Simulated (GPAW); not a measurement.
# CsNbN2 (Fd-3m): G0W0 on several meshes in GPAW

Wanted: mesh dependence and cost of G0W0 for CsNbN2 (Fd-3m).

Calculated with GPAW 26.7.0; LDA and many-body steps on it, plane waves.

## Step 1: The starting structure

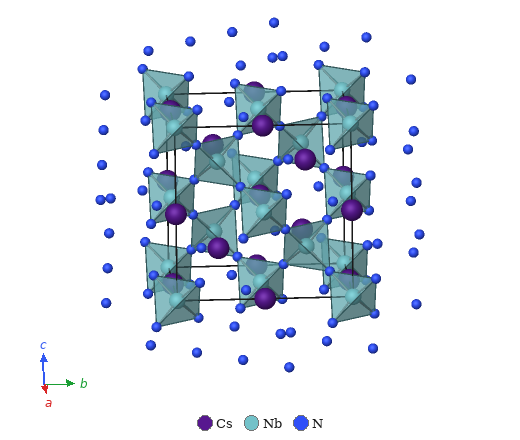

Start, viewed slightly off an axis; caesium purple, niobium teal, nitrogen blue. This picture shows the conventional cell, with its axes. Some periodic images of atoms are drawn too.

Structure file:

```xyz
8
Lattice="0.0000 4.4812 4.4812 4.4812 0.0000 4.4812 4.4812 4.4812 0.0000" Properties=species:S:1:pos:R:3 pbc="T T T"
Cs    2.2406    2.2406    2.2406
Cs    0.0000    0.0000    0.0000
Nb    6.7217    6.7217    6.7217
Nb    4.4812    4.4812    4.4812
N     5.6014    5.6014    5.6014
N     5.6014    3.3609    3.3609
N     3.3609    5.6014    3.3609
N     3.3609    3.3609    5.6014
```

The cell and positions are those that the Materials Project relaxed with its own functionals (PBE, PBE+U or r2SCAN), kept fixed. Spin-orbit coupling is left out unless a step names it.

## Step 2: Empty states on the mesh, 2×2×2 mesh, 418 bands

This step: GPAW 26.7.0; DFT, LDA, plane waves, PAW.

The sums over transitions need many empty states on a uniform mesh; this step solves for them.

run.py

```python
import json
import numpy as np
from gpaw.mpi import world
from gpaw import GPAW

calc = GPAW('gs.gpw').fixed_density(kpts={'size': (2, 2, 2), 'gamma': True},
    nbands=487,
    convergence={'bands': 418},
    txt='nscf.txt')
calc.write('full.gpw', mode='all')
res = {}
kpts = calc.get_ibz_k_points()
res['kpts'] = kpts
res['eigenvalues'] = [calc.get_eigenvalues(kpt=k) for k in range(len(kpts))]
res['n_electrons'] = calc.get_number_of_electrons()

if world.rank == 0:
    with open('result.json', 'w') as f:
        json.dump(res, f, default=lambda x: x.tolist())
```

The run is started by

```console
mpirun -n 4 gpaw python run.py
```

Numbers of over 12 decimals in the logs are rounded to 6 here.

The program printed:

```text
Diagonalizing LCAO Hamiltonian
Converting LCAO to pw mode
convergence criteria:
- Maximum integral of absolute [eigenst]ate change: 4e-08 eV^2 / valence electron
maximum number of iterations: 100

SCF iterations
|iter     |     time |      energy | eigst |  dens |
|iter:   1|  |             | +4.47 |       |
|iter:   2|  |             | +3.31 |       |
|iter:   3|  |             | +2.19 |       |
[...]
|iter:  14|  |             | -6.66 |       |
|iter:  15|  |             | -6.97 |       |
|iter:  16|  |             | -7.46c|       |
SCF steps: 16
  __  _  _
 | _ |_)|_||  |
 |__||  | ||/\| - 26.7.0

Input parameters:
  mode=PW(ecut=600.0),
  convergence={'bands': 418},
  gpts=array([36, 36, 36]),
  kpts=MonkhorstPack(size=(2, 2, 2), gamma=True),
  maxiter=100,
  nbands=487,
  occupations=Occupations(name='fermi-dirac', width=0.001, fixmagmom=False),
  parallel={},
  xc=XC(name='LDA')
# Writing to full.gpw (mode='all')
  [... matrices ...]

timing:  # [seconds]
  Total: 0.120  # ━━━━━━━━━━━━━━━━━━━━━━━━━━━━━━━━━━━━━━━━━━━━━━━━━━━━━━━━━━━
```

Wall time 2.6 min (4 MPI ranks of Arm Neoverse V1, shared host); peak memory 1.1 GiB; 10 min of CPU time.

Numbers from this step:

```
gap                                                           : 1.557 eV
k of the valence top                                          : 0.5, 0.5, 0.5
k of the conduction bottom                                    : 0, 0, 0
least direct gap                                              : 1.569 eV
k points computed                                             : 3
lowest point of the top converged band, above the valence top : 87.7258 eV
```

On this mesh the gap is 1.557 eV.

## Step 3: 2×2×2

Now the one-shot GW correction: screening in the RPA, then the self-energy of the levels asked for.

This step: G0W0 on LDA, plane waves, PAW.

run.py

```python
import json
import numpy as np
from gpaw.mpi import world
from gpaw.response.g0w0 import G0W0

gw = G0W0('full.gpw',
    filename='gw',
    kpts=[0, 2],
    bands=(30, 34),
    ecut=30,
    nbands=67,
    integrate_gamma='WS',
    ppa=True)
gw.calculate()
res = {mode: {k: v for k, v in r.items() if k != 'sigma_eskwn'}
       for mode, r in gw.all_results.items()}

if world.rank == 0:
    with open('result.json', 'w') as f:
        json.dump(res, f, default=lambda x: x.tolist())
```

The run is started by

```console
mpirun -n 4 gpaw python run.py
```

The program printed:

```text
Using integrator: PointIntegrator
FrequencyGridDescriptor(from 0.000+0.000j to 0.000+27.211j eV, 2 points)
Nonperiodic BCs:  [False False False]
Using integrator: PointIntegrator
FrequencyGridDescriptor(from 0.000+0.000j to 0.000+27.211j eV, 2 points)
Nonperiodic BCs:  [False False False]
  ___  _ _ _
 |   || | | |
 | | || | | |
 |__ ||_____|
 |___|

BZ k-points: Symmetries present (total): 24

  [... matrices ...]
8 k-points: 2 x 2 x 2 Monkhorst-Pack grid + [1/4,1/4,1/4]
3 k-points in the irreducible part of the Brillouin zone
       k-points in crystal coordinates                weights
   0:     0.00000000    0.00000000    0.00000000          1/8
   1:     0.50000000    0.50000000    0.00000000          3/8
   2:     0.50000000    0.50000000    0.50000000          4/8

Distributing spins, k-points and bands (1 x 2 x 4) over 4 processes
Number of blocks: 1

Quasi particle states:
k-points (IBZ indices): [0, 2]
Band range: (30, 34)
  [... matrices ...]
Computational parameters:
Plane wave cut-off: 30 eV
Number of bands: 67
Coulomb cutoff: None
Broadening: 0.1 eV

fxc modes: GW
Kernel: RPA
Using Godby-Needs plasmon-pole approximation:
  Fitting energy: i*E0, E0 = 1.000 Hartree
Summing all q:

Calculating screened Coulomb potential
No Coulomb truncation
FrequencyGridDescriptor(from 0.000+0.000j to 0.000+27.211j eV, 2 points)
Removing empty qpoint cache files...

Calculating chi0 body with:
    Ground state adapter containing:
    Number of spins: 1
    Number of kpoints: 8
    Number of irreducible kpoints: 3
    Number of completely occupied states: 32
    Number of partially occupied states: 32
    Occupied states memory: 22.78125 M / cpu

    Linear response parametrization:
    q_c: [0.0, 0.0, 0.0]
    Number of frequency points: 2
    Planewave cutoff: 30.0
    Number of bands: 67
    Number of planewaves: 65
    Broadening (eta): 1e-06
    comm.size: 4
    kncomm.size: 4
    blockcomm.size: 1

    Memory estimate of potentially large arrays:
        chi0_wGG: 0.128937 M / cpu
Integrating chi0 body.

Symmetries of q_c:
    Direct symmetries (Uq -> q): 24
    Indirect symmetries (TUq -> q): 24
In total 48 allowed symmetries.

  [... matrices ...]
3 groups of equivalent kpoints. 62.5% reduction.

Integral kind: response function
Integrating chi0 head and wings.

Symmetries of q_c:
    Direct symmetries (Uq -> q): 24
    Indirect symmetries (TUq -> q): 24
In total 48 allowed symmetries.

  [... matrices ...]
3 groups of equivalent kpoints. 62.5% reduction.

Integral kind: response function wings

Calculating chi0 body with:
    Ground state adapter containing:
    Number of spins: 1
    Number of kpoints: 8
    Number of irreducible kpoints: 3
    Number of completely occupied states: 32
    Number of partially occupied states: 32
    Occupied states memory: 22.78125 M / cpu

    Linear response parametrization:
[... the further q-points ...]

Results:
f:      Occupation numbers
eps:     KS-eigenvalues [eV]
vxc:     KS vxc [eV]
exx:     Exact exchange [eV]
sigma:   Self-energies [eV]
dsigma:  Self-energy derivatives
Z:       Renormalization factors
qp:      QP-energies [eV]

k-point 0 (0): (0.000, 0.000, 0.000)                GW
band       f     eps     vxc     exx   sigma  dsigma       Z      qp
                                                                   GW
  30   1.000   5.087 -16.790 -19.588   3.791  -0.315   0.760   5.842
  31   1.000   5.087 -16.790 -19.588   3.791  -0.315   0.760   5.842
  32   0.000   6.656 -18.282 -12.500  -3.048  -0.264   0.791   8.818
  33   0.000   6.656 -18.282 -12.500  -3.048  -0.264   0.791   8.818

k-point 1 (2): (0.500, 0.500, 0.500)                GW
band       f     eps     vxc     exx   sigma  dsigma       Z      qp
                                                                   GW
  30   1.000   4.203 -16.016 -19.176   3.922  -0.310   0.764   4.785
  31   1.000   5.099 -16.831 -19.632   3.806  -0.316   0.760   5.863
  32   0.000   7.152 -17.416 -11.778  -3.068  -0.257   0.796   9.198
  33   0.000   7.152 -17.416 -11.778  -3.068  -0.257   0.796   9.198
```

It took 12 s on 4 MPI ranks; peak memory 1.6 GiB.

Numbers from this step:

```yaml
g0w0_gap_on_the_points_computed: 2.955 eV
least_direct_g0w0_gap_on_the_computed_points: 2.975 eV
z_at_the_valence_top: 0.7601
z_at_the_conduction_bottom: 0.7908
starting_gap_on_the_mesh: 1.557 eV
k_of_the_valence_top: 0.5, 0.5, 0.5
k_of_the_conduction_bottom: 0, 0, 0
```

The gap on the mesh goes from 1.56 eV to 2.95 eV, a correction of +1.40 eV.

## Step 4: Empty states on the mesh, 4×4×4 mesh, 77 bands

This step: DFT, LDA, plane waves, PAW.

run.py

```python
import json
import numpy as np
from gpaw.mpi import world
from gpaw import GPAW

calc = GPAW('gs.gpw').fixed_density(kpts={'size': (4, 4, 4), 'gamma': True},
    nbands=89,
    convergence={'bands': 77},
    txt='nscf.txt')
calc.write('full.gpw', mode='all')
res = {}
kpts = calc.get_ibz_k_points()
res['kpts'] = kpts
res['eigenvalues'] = [calc.get_eigenvalues(kpt=k) for k in range(len(kpts))]
res['n_electrons'] = calc.get_number_of_electrons()

if world.rank == 0:
    with open('result.json', 'w') as f:
        json.dump(res, f, default=lambda x: x.tolist())
```

The run is started by

```console
mpirun -n 4 gpaw python run.py
```

The program printed:

```text
Diagonalizing LCAO Hamiltonian
Converting LCAO to pw mode
convergence criteria:
- Maximum integral of absolute [eigenst]ate change: 4e-08 eV^2 / valence electron
maximum number of iterations: 100

SCF iterations
|iter     |     time |      energy | eigst |  dens |
|iter:   1|  |             | +3.13 |       |
|iter:   2|  |             | +1.90 |       |
|iter:   3|  |             | +1.01 |       |
[...]
|iter:  12|  |             | -6.79 |       |
|iter:  13|  |             | -7.31 |       |
|iter:  14|  |             | -7.75c|       |
SCF steps: 14
  __  _  _
 | _ |_)|_||  |
 |__||  | ||/\| - 26.7.0

Input parameters:
  mode=PW(ecut=600.0),
  convergence={'bands': 77},
  gpts=array([36, 36, 36]),
  kpts=MonkhorstPack(size=(4, 4, 4), gamma=True),
  maxiter=100,
  nbands=89,
  occupations=Occupations(name='fermi-dirac', width=0.001, fixmagmom=False),
  parallel={},
  xc=XC(name='LDA')
# Writing to full.gpw (mode='all')
  [... matrices ...]

timing:  # [seconds]
  Total: 0.045  # ━━━━━━━━━━━━━━━━━━━━━━━━━━━━━━━━━━━━━━━━━━━━━━━━━━━━━━━━━━━
```

The job ended after 33 s (4 MPI ranks; peak memory 1.2 GiB).

Numbers from this step:

```
gap                                                           : 1.557 eV
k of the valence top                                          : 0.5, 0.5, 0.5
k of the conduction bottom                                    : 0, 0, 0
least direct gap                                              : 1.569 eV
k points computed                                             : 8
lowest point of the top converged band, above the valence top : 16.82 eV
```

On this mesh the gap is 1.557 eV.

## Step 5: 4×4×4

This step: G0W0 on LDA, plane waves, PAW.

run.py

```python
import json
import numpy as np
from gpaw.mpi import world
from gpaw.response.g0w0 import G0W0

gw = G0W0('full.gpw',
    filename='gw',
    kpts=[0, 7],
    bands=(30, 34),
    ecut=30,
    nbands=67,
    integrate_gamma='WS',
    ppa=True)
gw.calculate()
res = {mode: {k: v for k, v in r.items() if k != 'sigma_eskwn'}
       for mode, r in gw.all_results.items()}

if world.rank == 0:
    with open('result.json', 'w') as f:
        json.dump(res, f, default=lambda x: x.tolist())
```

The run is started by

```console
mpirun -n 4 gpaw python run.py
```

The program printed:

```text
Using integrator: PointIntegrator
FrequencyGridDescriptor(from 0.000+0.000j to 0.000+27.211j eV, 2 points)
Nonperiodic BCs:  [False False False]
Using integrator: PointIntegrator
FrequencyGridDescriptor(from 0.000+0.000j to 0.000+27.211j eV, 2 points)
Nonperiodic BCs:  [False False False]
  ___  _ _ _
 |   || | | |
 | | || | | |
 |__ ||_____|
 |___|

BZ k-points: Symmetries present (total): 24

  [... matrices ...]
64 k-points: 4 x 4 x 4 Monkhorst-Pack grid + [1/8,1/8,1/8]
8 k-points in the irreducible part of the Brillouin zone
       k-points in crystal coordinates                weights
   0:     0.00000000    0.00000000    0.00000000          1/64
   1:     0.25000000    0.25000000    0.00000000          6/64
   2:     0.25000000    0.25000000    0.25000000          8/64
[...]
6:     0.50000000    0.50000000    0.25000000         24/64
   7:     0.50000000    0.50000000    0.50000000          4/64

Distributing spins, k-points and bands (1 x 2 x 4) over 4 processes
Number of blocks: 1

Quasi particle states:
k-points (IBZ indices): [0, 7]
Band range: (30, 34)
  [... matrices ...]
Computational parameters:
Plane wave cut-off: 30 eV
Number of bands: 67
Coulomb cutoff: None
Broadening: 0.1 eV

fxc modes: GW
Kernel: RPA
Using Godby-Needs plasmon-pole approximation:
  Fitting energy: i*E0, E0 = 1.000 Hartree
Summing all q:

Calculating screened Coulomb potential
No Coulomb truncation
FrequencyGridDescriptor(from 0.000+0.000j to 0.000+27.211j eV, 2 points)
Removing empty qpoint cache files...

Calculating chi0 body with:
    Ground state adapter containing:
    Number of spins: 1
    Number of kpoints: 64
    Number of irreducible kpoints: 8
    Number of completely occupied states: 32
    Number of partially occupied states: 32
[...]
Number of frequency points: 2
    Planewave cutoff: 30.0
    Number of bands: 67
    Number of planewaves: 65
    Broadening (eta): 1e-06
    comm.size: 4
    kncomm.size: 4
    blockcomm.size: 1

    Memory estimate of potentially large arrays:
        chi0_wGG: 0.128937 M / cpu
Integrating chi0 body.

Symmetries of q_c:
    Direct symmetries (Uq -> q): 24
    Indirect symmetries (TUq -> q): 24
In total 48 allowed symmetries.

  [... matrices ...]
8 groups of equivalent kpoints. 87.5% reduction.

Integral kind: response function
Integrating chi0 head and wings.

Symmetries of q_c:
    Direct symmetries (Uq -> q): 24
    Indirect symmetries (TUq -> q): 24
In total 48 allowed symmetries.

  [... matrices ...]
8 groups of equivalent kpoints. 87.5% reduction.

Integral kind: response function wings

Calculating chi0 body with:
    Ground state adapter containing:
    Number of spins: 1
    Number of kpoints: 64
    Number of irreducible kpoints: 8
    Number of completely occupied states: 32
    Number of partially occupied states: 32
    Occupied states memory: 22.78125 M / cpu

    Linear response parametrization:
[... the further q-points ...]

Results:
f:      Occupation numbers
eps:     KS-eigenvalues [eV]
vxc:     KS vxc [eV]
exx:     Exact exchange [eV]
sigma:   Self-energies [eV]
dsigma:  Self-energy derivatives
Z:       Renormalization factors
qp:      QP-energies [eV]

k-point 0 (0): (0.000, 0.000, 0.000)                GW
band       f     eps     vxc     exx   sigma  dsigma       Z      qp
                                                                   GW
  30   1.000   5.087 -16.790 -19.127   3.420  -0.312   0.762   5.912
  31   1.000   5.087 -16.790 -19.127   3.420  -0.312   0.762   5.912
  32   0.000   6.656 -18.282 -12.907  -2.698  -0.260   0.794   8.780
[...]
k-point 1 (7): (0.500, 0.500, 0.500)                GW
band       f     eps     vxc     exx   sigma  dsigma       Z      qp
                                                                   GW
[...]
32   0.000   7.152 -17.416 -12.071  -2.794  -0.252   0.799   9.191
  33   0.000   7.152 -17.416 -12.071  -2.794  -0.252   0.799   9.191
```

Wall time 68 s (4 MPI ranks); peak memory 3.1 GiB.

This step gave:

```yaml
g0w0_gap_on_the_points_computed: 2.852 eV
least_direct_g0w0_gap_on_the_computed_points: 2.867 eV
z_at_the_valence_top: 0.7620
z_at_the_conduction_bottom: 0.7936
starting_gap_on_the_mesh: 1.557 eV
k_of_the_valence_top: 0.5, 0.5, 0.5
k_of_the_conduction_bottom: 0, 0, 0
```

Against G0W0 in GPAW (2×2×2 mesh, 67 bands, screening to 30 eV, Godby-Needs plasmon pole), the gap moves by −0.103 eV.

## Step 6: The runs together

Times are wall times on 4 MPI ranks of Arm Neoverse V1, shared host, good to a factor of about two.

| run | mesh | bands | screening cutoff (eV) | DFT gap (eV) | gap on the mesh (eV) | direct (eV) | time |
| --- | --- | --- | --- | --- | --- | --- | --- |
| 2×2×2 | 2×2×2 | 67 | 30 | 1.557 | 2.955 | 2.975 | 12 s |
| 4×4×4 | 4×4×4 | 67 | 30 | 1.557 | 2.852 | 2.867 | 68 s |

## Step 7: Results

* 2×2×2: 2.955 eV
* 4×4×4: 2.852 eV
* known limits: not at the basis limit; no spin-orbit coupling; coarse k mesh

4×4×4: −0.103 eV against 2×2×2. Bands and cutoff are finite, so the gap is not at the basis limit. The miss can reach some tenths of an eV and take either sign; the mesh is an error of its own. These stock PAW sets were not made for GW. In the G0W0 runs levels were corrected at 2 k points alone, so a gap called «on the mesh» is the least over those, and an edge elsewhere would be missed. The 2×2×2 mesh is coarse for this cell, which bears on the long-range parts of exchange and screening. Mesh or cutoff lie under what a gap needs, so these runs test behaviour and cost; their gaps are not to be quoted. The many-body steps are scalar-relativistic: spin-orbit coupling is not in them.

[Paths, hosts, dates, memory and timing lines, banners, echoed tables and standing remarks are left out of the program output.]

[Logs are printed without paths, hosts, clocks, repeated set-up lines and the standing remarks that a program may print on its own settings, such as how far it seeks lower states.]

[Runs of the session that timed out or met a known fault of the program may be left out.]

[Hosts, paths, dates, database ids (printed as entryN), source tags and the programs' standing remarks are cut or masked in the printed files.]
